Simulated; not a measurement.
# Run report: CuB₇ (charge −1), geometry relaxation

- system: CuB₇, charge −1, multiplicity 2
- method: UKS PBE-D4/def2-SVPD

The geometry: GFN1-xTB start. Figures and captions count atoms from 1; the log counts them from 0 in places.

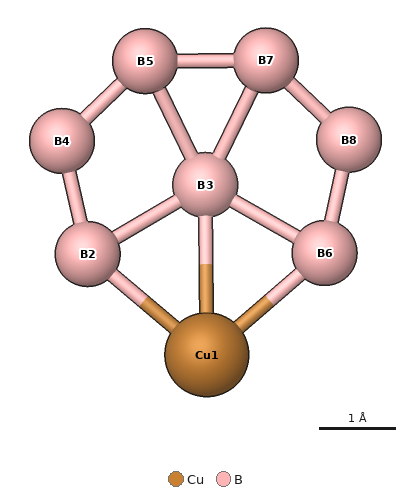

**Figure 1.** The starting structure (ball-and-stick view, seen on its broad side; atoms are numbered from 1 in the order of the input). Sticks mark near contacts. Bond lengths as drawn: B–B 1.53 to 1.87 Å and B–Cu 2.06 to 2.27 Å.

Input file
```yaml
crystal:
  periodic: [false, false, false]
  atoms:
    - {symbol: Cu, position_ang: [1.734780, -1.490600, 0.159780]}
    - {symbol: B, position_ang: [-0.293540, -1.808580, -0.000700]}
    - {symbol: B, position_ang: [0.047690, -0.035020, -0.271710]}
    - {symbol: B, position_ang: [-1.640790, -1.087570, -0.083750]}
    - {symbol: B, position_ang: [-1.726940, 0.429710, 0.062970]}
    - {symbol: B, position_ang: [1.742920, 0.564070, 0.051190]}
    - {symbol: B, position_ang: [-0.689810, 1.640550, 0.095570]}
    - {symbol: B, position_ang: [0.825700, 1.787430, -0.013360]}
basis:
  gaussian: {orbitals: def2-SVPD}
total_charge: -1
magnetization: {spin_polarized: true, initial_magnetization: 1}
hamiltonian: {xc: pbe, dispersion: d4}
scf: {lower_state_search: "off"}
output: {orbitals: {seedname: orbitals}}
relax: {f_tol: 0.02, max_steps: 100}
```

Machine: 4 threads of Arm Neoverse V2, 23 GiB of memory available, shared host.

Run as:
```bash
dft run in.yaml --threads 4 --pin off --events-out ev --progress --plain --max-ram 4787MiB
```

Output
```
Functional definition: PBE
  name "PBE"
  cite "Perdew, Burke & Ernzerhof, Phys. Rev. Lett. 77, 3865 (1996) doi:10.1103/PhysRevLett.77.3865"
  parent pbe
  parameter kappa = 0.804
  parameter beta = 0.06672455060314922
  exchange = pbe_x(kappa = kappa, mu = beta*pi^2/3)
  correlation = pbe_c(beta = beta)
these checks for a lower state are left out or cut short: stability, starts, cluster_reference, orbital_swaps, neighbouring_geometries, increment
1513 factors; their error is unknown
mean field evaluation 1: about -48665.7250 eV, gradient 4.6e2 eV
mean field evaluation 2: about -47142.8922 eV, gradient 2.6e2 eV
mean field evaluation 4: about -47616.6889 eV, gradient 2.9e2 eV
mean field evaluation 8: about -49336.5630 eV, gradient 2.2e1 eV
mean field evaluation 16: about -49345.9808 eV, gradient 1.4e-2 eV
mean field -49345.98076490 eV, -1813.4313452029 hartree, gradient 2.0e-6 eV, S^2 0.754142; 0 other end points of the search recorded, 0 dependent functions left out
the calculation of the forces begins
reference -49345.98081268 eV, -1813.4313469588 hartree; 33, 32 occupied and 141, 142 virtual orbitals, 1513 factors
relax step   1: F+E_penalty+E_count = -49346.34141403 eV  Δ(F+E_penalty+E_count) = +0.000e0 eV  max|allowed force component| = 1.288e0 eV/Å  Δτ_max = 0.0000 Å  (94 SCF iters, accepted)
these checks for a lower state are left out or cut short: stability, starts, cluster_reference, orbital_swaps, neighbouring_geometries, increment
1513 factors; their error is unknown
mean field evaluation 32: about -49346.3062 eV, gradient 3.0e-6 eV
mean field -49346.30620466 eV, -1813.4433048935 hartree, gradient 3.0e-6 eV, S^2 0.754374; 0 other end points of the search recorded, 0 dependent functions left out
[... from here on the field's lines of each further geometry are left out, up to the last ...]
relax step   2: F+E_penalty+E_count = -49346.66674816 eV  Δ(F+E_penalty+E_count) = -3.253e-1 eV  max|allowed force component| = 8.246e-1 eV/Å  Δτ_max = 0.1265 Å  (48 SCF iters, accepted)
relax step   3: F+E_penalty+E_count = -49346.82996702 eV  Δ(F+E_penalty+E_count) = -1.632e-1 eV  max|allowed force component| = 3.285e-1 eV/Å  Δτ_max = 0.1175 Å  (52 SCF iters, accepted)
relax step   4: F+E_penalty+E_count = -49346.90270475 eV  Δ(F+E_penalty+E_count) = -7.274e-2 eV  max|allowed force component| = 8.042e-1 eV/Å  Δτ_max = 0.1688 Å  (76 SCF iters, accepted)
relax step   5: F+E_penalty+E_count = -49346.88957178 eV  Δ(F+E_penalty+E_count) = +1.313e-2 eV  max|allowed force component| = 1.505e0 eV/Å  Δτ_max = 0.1375 Å  (54 SCF iters, rejected (line search))
relax step   6: F+E_penalty+E_count = -49346.98076387 eV  Δ(F+E_penalty+E_count) = -7.806e-2 eV  max|allowed force component| = 7.223e-1 eV/Å  Δτ_max = 0.0687 Å  (81 SCF iters, accepted)
relax step   7: F+E_penalty+E_count = -49347.03723984 eV  Δ(F+E_penalty+E_count) = -5.648e-2 eV  max|allowed force component| = 5.341e-1 eV/Å  Δτ_max = 0.0988 Å  (46 SCF iters, accepted)
relax step   8: F+E_penalty+E_count = -49347.09490340 eV  Δ(F+E_penalty+E_count) = -5.766e-2 eV  max|allowed force component| = 6.834e-1 eV/Å  Δτ_max = 0.1020 Å  (41 SCF iters, accepted)
relax step   9: F+E_penalty+E_count = -49347.13747287 eV  Δ(F+E_penalty+E_count) = -4.257e-2 eV  max|allowed force component| = 4.753e-1 eV/Å  Δτ_max = 0.1964 Å  (45 SCF iters, accepted)
relax step  10: F+E_penalty+E_count = -49347.19038931 eV  Δ(F+E_penalty+E_count) = -5.292e-2 eV  max|allowed force component| = 3.711e-1 eV/Å  Δτ_max = 0.0836 Å  (39 SCF iters, accepted)
relax step  11: F+E_penalty+E_count = -49347.24220830 eV  Δ(F+E_penalty+E_count) = -5.182e-2 eV  max|allowed force component| = 3.557e-1 eV/Å  Δτ_max = 0.1674 Å  (46 SCF iters, accepted)
relax step  12: F+E_penalty+E_count = -49347.25152771 eV  Δ(F+E_penalty+E_count) = -9.319e-3 eV  max|allowed force component| = 1.294e-1 eV/Å  Δτ_max = 0.0737 Å  (44 SCF iters, accepted)
relax step  13: F+E_penalty+E_count = -49347.25358468 eV  Δ(F+E_penalty+E_count) = -2.057e-3 eV  max|allowed force component| = 8.915e-2 eV/Å  Δτ_max = 0.0361 Å  (41 SCF iters, accepted)
relax step  14: F+E_penalty+E_count = -49347.25516694 eV  Δ(F+E_penalty+E_count) = -1.582e-3 eV  max|allowed force component| = 5.011e-2 eV/Å  Δτ_max = 0.0170 Å  (39 SCF iters, accepted)
relax step  15: F+E_penalty+E_count = -49347.25611952 eV  Δ(F+E_penalty+E_count) = -9.526e-4 eV  max|allowed force component| = 3.094e-2 eV/Å  Δτ_max = 0.0322 Å  (39 SCF iters, accepted)
the calculation of the forces begins
reference -49346.89761254 eV, -1813.4650387322 hartree; 33, 32 occupied and 141, 142 virtual orbitals, 1513 factors
relax step  16: F+E_penalty+E_count = -49347.25636826 eV  Δ(F+E_penalty+E_count) = -2.487e-4 eV  max|allowed force component| = 3.898e-2 eV/Å  Δτ_max = 0.0252 Å  (44 SCF iters, accepted)
these checks for a lower state are left out or cut short: stability, starts, cluster_reference, orbital_swaps, neighbouring_geometries, increment
1513 factors; their error is unknown
mean field -49346.89764502 eV, -1813.4650399258 hartree, gradient 7.5e-6 eV, S^2 0.809177; 0 other end points of the search recorded, 0 dependent functions left out
the calculation of the forces begins
reference -49346.89769061 eV, -1813.4650416014 hartree; 33, 32 occupied and 141, 142 virtual orbitals, 1513 factors
relax step  17: F+E_penalty+E_count = -49347.25647506 eV  Δ(F+E_penalty+E_count) = -1.068e-4 eV  max|allowed force component| = 1.133e-2 eV/Å  Δτ_max = 0.0069 Å  (35 SCF iters, accepted)
```

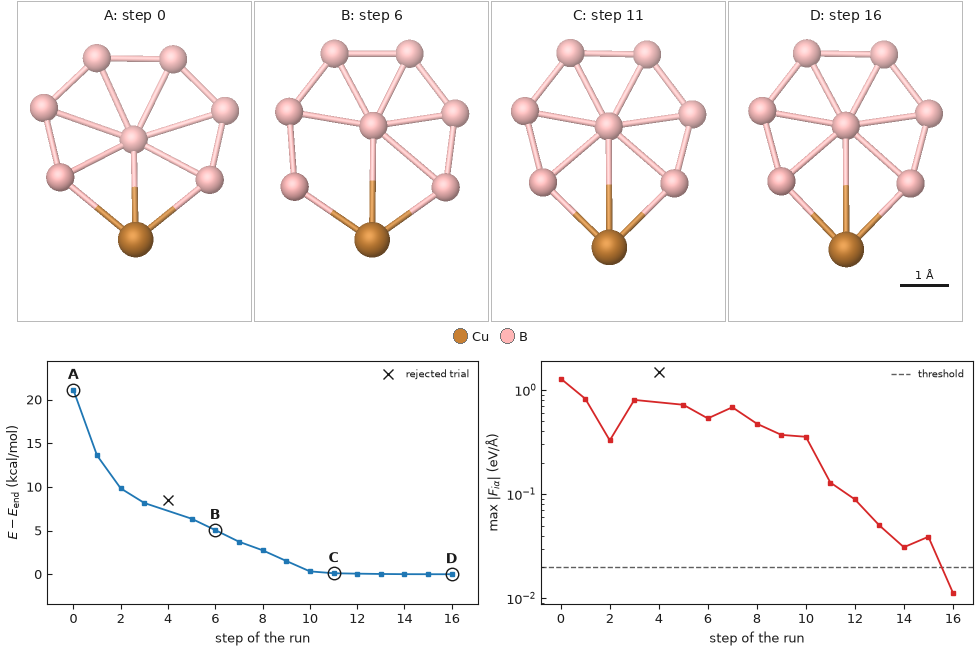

**Figure 2.** Frames of the relaxation (ball-and-stick view, seen at a tilt) above the curves, on which the letters mark them (the first geometry is step 0 here and step 1 in the log).

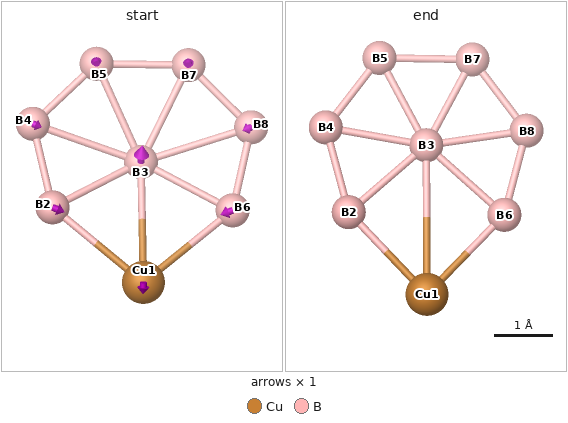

**Figure 3.** Before (left) and after (right) the relaxation, at one scale (ball-and-stick view, seen at a tilt). The pink arrows give the displacements, at true length. The energy falls by 21.1 kcal/mol in 16 geometry steps. The largest force component goes from 1.3 to 0.011 eV/Å. The line search rejected the trial step at point 4 (counted from 0) and went back. The atom that moves furthest after the best rigid fit is B3 (0.36 Å). By element the largest moves are B 0.36 Å, Cu 0.22 Å. Among the contacts that change: Cu1–B3 2.270 → 2.654 Å, B3–B8 1.998 → 1.765 Å, B3–B4 1.999 → 1.767 Å, B3–B7 1.867 → 1.737 Å. Among the angles that change: Cu1–B6–B3 71.2° → 88.8°, B2–Cu1–B6 98.9° → 86.3°, B3–B6–B8 72.5° → 62.6°. (Atoms are counted from 1 in the order of the input.)

```
Total energy: -49347.25652066 eV, -1813.4782283624 hartree
Atom 0 at     1.878751    -1.612359     0.052450 Å, force    -0.011326     0.005526    -0.001202 eV/Å
Atom 1 at    -0.095307    -1.699014     0.000749 Å, force     0.006917    -0.007469    -0.001594 eV/Å
Atom 2 at    -0.134788     0.116202    -0.003105 Å, force    -0.004610     0.003472    -0.004135 eV/Å
Atom 3 at    -1.490554    -1.016874    -0.035413 Å, force     0.002170    -0.003573     0.001204 eV/Å
Atom 4 at    -1.827945     0.507720    -0.039473 Å, force     0.007129     0.009102     0.006464 eV/Å
Atom 5 at     1.666031     0.349023     0.033129 Å, force     0.004129    -0.006228     0.003270 eV/Å
Atom 6 at    -0.776840     1.730223    -0.016831 Å, force    -0.009129    -0.007973    -0.007856 eV/Å
Atom 7 at     0.780662     1.625070     0.008483 Å, force     0.004722     0.007143     0.003850 eV/Å
Dipole moment:     0.896797    -0.776137     0.027186 e Å
Checks for a lower state left out: stability, starts, cluster_reference, orbital_swaps, neighbouring_geometries, increment
```

Trajectory as extended XYZ (Å, eV, eV/Å), 13 of the 17 frames kept, from step=1 to step=17
```
8
Properties=species:S:1:pos:R:3:forces:R:3 step=1 energy=-49346.34141
Cu    1.7348   -1.4906    0.1598   -1.2882   1.0435  -0.2517
B    -0.2935   -1.8086   -0.0007    1.0800  -1.1944   0.0157
B     0.0477   -0.0350   -0.2717   -0.8513   0.7610   1.1599
B    -1.6408   -1.0876   -0.0838   -0.1099  -0.0635  -0.3839
B    -1.7269    0.4297    0.0630    0.1828   0.3614  -0.0689
B     1.7429    0.5641    0.0512    1.1920  -0.8153  -0.0459
B    -0.6898    1.6405    0.0956   -0.3562  -0.2458  -0.0913
B     0.8257    1.7874   -0.0134    0.1508   0.1532  -0.3338
8
Properties=species:S:1:pos:R:3:forces:R:3 step=2 energy=-49346.66675
Cu    1.6743   -1.4417    0.1654   -0.8246   0.6677  -0.1854
B    -0.2952   -1.8611   -0.0076    0.5808  -0.5980   0.0266
B     0.0347   -0.0264   -0.1462   -0.6670   0.6152   0.4015
B    -1.6300   -1.0952   -0.1704    0.2452   0.2993   0.0126
B    -1.7259    0.4251    0.0913    0.2046  -0.0796  -0.1304
B     1.7905    0.5744    0.0317    0.5722  -0.4721  -0.0117
B    -0.6859    1.6402    0.1246    0.0609  -0.2018  -0.1249
B     0.8377    1.7846   -0.0888   -0.1721  -0.2308   0.0117
8
Properties=species:S:1:pos:R:3:forces:R:3 step=4 energy=-49346.90271
Cu    1.6102   -1.4091   -0.0265    0.0737   0.0387   0.2272
B    -0.2505   -2.0188    0.0378    0.5071  -0.0754  -0.2048
B    -0.0484    0.0680    0.0045   -0.3288   0.4562  -0.0215
B    -1.4846   -1.0559   -0.0570   -0.3115   0.3538   0.0882
B    -1.7878    0.4770   -0.0428    0.7266   0.5006   0.0583
B     1.8863    0.5436    0.0530    0.2820  -0.7314  -0.1321
B    -0.7449    1.7184   -0.0010   -0.3461  -0.8042  -0.0494
B     0.8197    1.6768    0.0320   -0.6030   0.2618   0.0340
8
Properties=species:S:1:pos:R:3:forces:R:3 step=5 energy=-49346.88957 accepted=F
Cu    1.6543   -1.4552   -0.0982   -0.0574   0.0956   0.0316
B    -0.2090   -2.0867    0.0277   -0.2416   0.9694   0.0341
B    -0.0925    0.1279    0.0353   -0.2809   0.0805  -0.1764
B    -1.4189   -0.9978    0.0488   -0.1931  -0.1621  -0.1049
B    -1.8091    0.5480   -0.1104   -0.0184  -1.5053   0.1081
B     1.9260    0.5002    0.0646   -0.7013   0.0363   0.0277
B    -0.8148    1.7433   -0.0845    1.3424   0.2374   0.1828
B     0.7640    1.6204    0.1167    0.1503   0.2480  -0.1030
8
Properties=species:S:1:pos:R:3:forces:R:3 step=6 energy=-49346.98076
Cu    1.6652   -1.4356    0.0051   -0.1560  -0.1326   0.2192
B    -0.2337   -2.0025    0.0088    0.7223  -0.0050  -0.1636
B    -0.0697    0.0977   -0.0042   -0.3018   0.1244   0.1376
B    -1.4824   -1.0391   -0.0452   -0.1181   0.2170  -0.0538
B    -1.7891    0.4924   -0.0343    0.3525   0.5649   0.0659
B     1.8712    0.5079    0.0452    0.1471  -0.4939  -0.1547
B    -0.7619    1.7209   -0.0018   -0.4715  -0.4628   0.0144
B     0.8006    1.6583    0.0263   -0.1745   0.1879  -0.0650
8
Properties=species:S:1:pos:R:3:forces:R:3 step=8 energy=-49347.09490
Cu    1.7123   -1.4850    0.1702    0.0861  -0.1381   0.0029
B    -0.1761   -1.9269   -0.0870   -0.2704   0.5320   0.0391
B    -0.0952    0.1120    0.0011    0.1704  -0.2919   0.0662
B    -1.4907   -1.0218   -0.1086    0.4392  -0.1146  -0.0976
B    -1.7795    0.5110    0.0461   -0.6499  -0.6163   0.0153
B     1.8250    0.4527   -0.0236   -0.5173   0.2497   0.0272
B    -0.7803    1.7029    0.0572    0.5036   0.6835   0.0829
B     0.7844    1.6552   -0.0554    0.2382  -0.3043  -0.1359
8
Properties=species:S:1:pos:R:3:forces:R:3 step=9 energy=-49347.13747
Cu    1.7543   -1.5040    0.3612   -0.2829  -0.0261  -0.3687
B    -0.1566   -1.8065   -0.1988    0.4753   0.2175   0.3769
B    -0.0863    0.0936    0.0036   -0.1259  -0.2283  -0.4596
B    -1.5062   -1.0226   -0.1991    0.1464   0.3296   0.1645
B    -1.7828    0.4845    0.1589   -0.1166  -0.2206  -0.1158
B     1.7511    0.4143   -0.0784   -0.2262  -0.0164   0.2875
B    -0.7563    1.6941    0.1373    0.2123   0.1854   0.0446
B     0.7828    1.6466   -0.1847   -0.0825  -0.2411   0.0706
8
Properties=species:S:1:pos:R:3:forces:R:3 step=10 energy=-49347.19039
Cu    1.7240   -1.5015    0.2833    0.3711  -0.2466  -0.0009
B    -0.1419   -1.8110   -0.1444   -0.1488   0.1547   0.0656
B    -0.0856    0.0902   -0.0254   -0.1748  -0.0750  -0.1574
B    -1.4903   -1.0234   -0.1702    0.0639   0.1172   0.0418
B    -1.7873    0.4859    0.1269    0.0048  -0.0600  -0.0412
B     1.7515    0.4182   -0.0311   -0.1783   0.1739   0.0444
B    -0.7541    1.6979    0.1235   -0.0176   0.0560   0.0117
B     0.7837    1.6438   -0.1626    0.0797  -0.1200   0.0360
8
Properties=species:S:1:pos:R:3:forces:R:3 step=12 energy=-49347.25153
Cu    1.8538   -1.5980    0.1301    0.0379  -0.0094  -0.0209
B    -0.1038   -1.7192   -0.0807   -0.0045   0.0636   0.0510
B    -0.1267    0.1098   -0.0200    0.0046   0.0128   0.0171
B    -1.4936   -1.0230   -0.0491    0.0518   0.0963  -0.0501
B    -1.8204    0.5053    0.0204   -0.0139  -0.0735   0.0053
B     1.6762    0.3643    0.0453   -0.0426  -0.0034   0.0016
B    -0.7730    1.7237    0.0178    0.0668   0.0429   0.0066
B     0.7875    1.6372   -0.0638   -0.1001  -0.1294  -0.0107
8
Properties=species:S:1:pos:R:3:forces:R:3 step=13 energy=-49347.25358
Cu    1.8805   -1.6187    0.1173   -0.0591   0.0723  -0.0217
B    -0.0894   -1.6957   -0.0641    0.0042  -0.0283   0.0203
B    -0.1362    0.1169   -0.0186   -0.0094   0.0375   0.0039
B    -1.4904   -1.0183   -0.0500    0.0287   0.0550  -0.0050
B    -1.8277    0.5087    0.0120    0.0129  -0.0452  -0.0035
B     1.6575    0.3460    0.0482    0.0329  -0.0009   0.0009
B    -0.7773    1.7305    0.0140    0.0433  -0.0014  -0.0134
B     0.7830    1.6306   -0.0589   -0.0536  -0.0891   0.0184
8
Properties=species:S:1:pos:R:3:forces:R:3 step=14 energy=-49347.25517
Cu    1.8723   -1.6092    0.1059   -0.0057   0.0020  -0.0092
B    -0.0947   -1.7021   -0.0552    0.0131  -0.0132   0.0182
B    -0.1337    0.1153   -0.0120    0.0110  -0.0009  -0.0040
B    -1.4890   -1.0161   -0.0492   -0.0057  -0.0448  -0.0066
B    -1.8254    0.5065    0.0052   -0.0195   0.0501  -0.0039
B     1.6634    0.3510    0.0465    0.0468  -0.0249  -0.0039
B    -0.7750    1.7280    0.0081   -0.0331   0.0206  -0.0011
B     0.7822    1.6266   -0.0493   -0.0071   0.0111   0.0104
8
Properties=species:S:1:pos:R:3:forces:R:3 step=16 energy=-49347.25637
Cu    1.8778   -1.6123    0.0587   -0.0117   0.0123  -0.0017
B    -0.0959   -1.6999   -0.0022    0.0273  -0.0126  -0.0025
B    -0.1344    0.1160   -0.0035   -0.0071   0.0081  -0.0060
B    -1.4900   -1.0176   -0.0411   -0.0241   0.0390   0.0121
B    -1.8281    0.5081   -0.0325    0.0122  -0.0296  -0.0120
B     1.6671    0.3500    0.0313    0.0038  -0.0212   0.0043
B    -0.7775    1.7306   -0.0150    0.0279  -0.0124   0.0090
B     0.7812    1.6252    0.0044   -0.0282   0.0163  -0.0032
8
Properties=species:S:1:pos:R:3:forces:R:3 step=17 energy=-49347.25648
Cu    1.8788   -1.6124    0.0524   -0.0113   0.0055  -0.0012
B    -0.0953   -1.6990    0.0007    0.0069  -0.0075  -0.0016
B    -0.1348    0.1162   -0.0031   -0.0046   0.0035  -0.0041
B    -1.4906   -1.0169   -0.0354    0.0022  -0.0036   0.0012
B    -1.8279    0.5077   -0.0395    0.0071   0.0091   0.0065
B     1.6660    0.3490    0.0331    0.0041  -0.0062   0.0033
B    -0.7768    1.7302   -0.0168   -0.0091  -0.0080  -0.0079
B     0.7807    1.6251    0.0085    0.0047   0.0071   0.0039
```

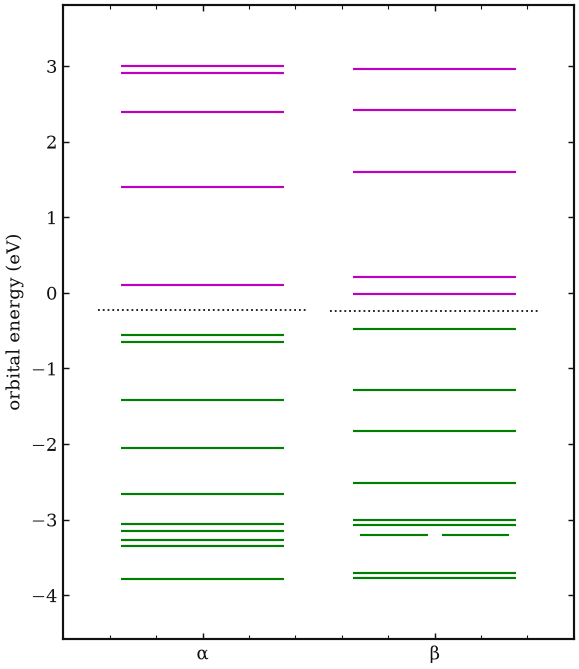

**Figure 4.** Orbital energies near the frontier for α and β spins; the dotted line parts filled from empty levels, and levels within 0.02 eV of each other stand side by side. α: highest filled −0.56 eV, lowest empty 0.11 eV, 0.67 eV apart; β: highest filled −0.47 eV, lowest empty −0.02 eV, 0.45 eV apart.

Summary

```tsv
quantity	value
outcome	converged
total energy	−49347.2565 eV
mean-field energy	−49346.8977 eV
dispersion energy	−0.3588 eV
⟨S²⟩	0.809
HOMO (either spin)	−0.47 eV
LUMO (either spin)	−0.02 eV
largest force (length of the vector) at the end	0.014 eV/Å
wall time	92 s (CPU time 5.9 min)
peak memory	0.53 GiB
```
